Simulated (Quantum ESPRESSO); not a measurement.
# K₂S: zone-centre modes as displacements

K₂S in the cubic space group Fm3̄m; a = 7.186 Å. Drawn are two of the zone-centre modes. The arrows give direction and relative size of each atom's displacement. Modes computed with LDA in Quantum ESPRESSO (a plane-wave cutoff of 871 eV and 6 × 6 × 6 k-points), at the computed lattice constants.

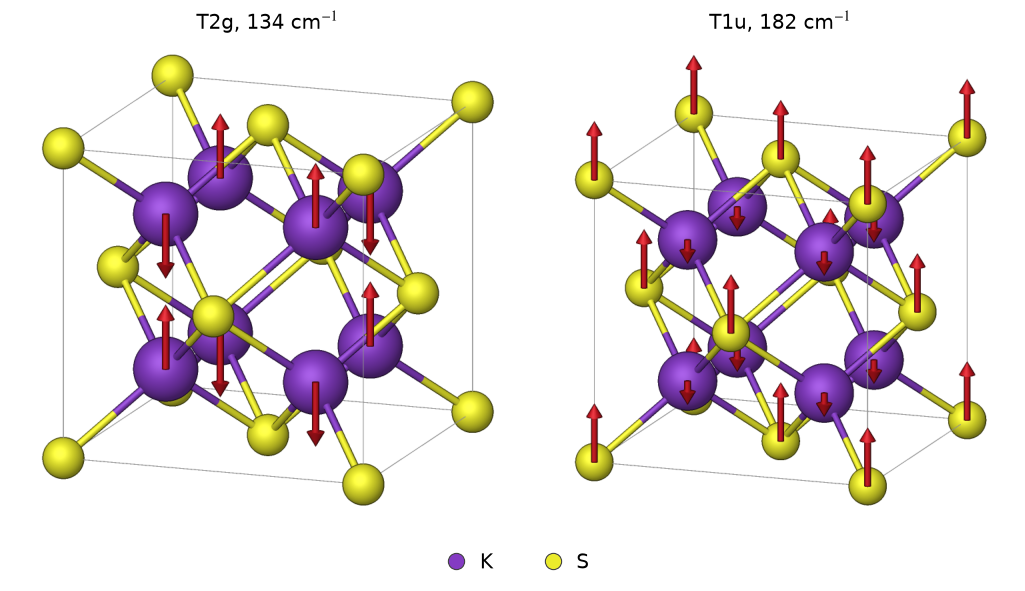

The T2g mode at 134 cm⁻¹ is threefold, so the motion can also point elsewhere; in it the S atom stays at rest and the K atoms move. It is seen in Raman scattering. The T1u mode at 182 cm⁻¹ is threefold, so the motion can also point elsewhere; in it S has 71 % of the kinetic energy. It absorbs infrared light. The electric field that a polar vibration sets up near the zone centre splits off a longitudinal mode at a higher frequency, which isn't drawn here.

Wall times in the study that this comes from, which may hold more runs than are used here (LDA, K2S, 3 atoms, k-mesh 6×6×6, cutoff 64 Ry), on shared hosts:

| program | run | hardware | wall time |
| --- | --- | --- | --- |
| Quantum ESPRESSO's pw.x | SCF | 4 MPI ranks of Arm Neoverse V1 | 11 s |
| Quantum ESPRESSO's ph.x | phonons by linear response | 4 MPI ranks of Arm Neoverse V1 | 10 min |
| Quantum ESPRESSO's dynmat.x | zone-centre modes, IR and Raman | 1 thread of Arm Neoverse V1 | 0.45 s |

Each time is that of one step. Some steps read the files of earlier runs, which need not all be listed here.

[This study's Quantum ESPRESSO runs used a patched development version (8.0dev).]
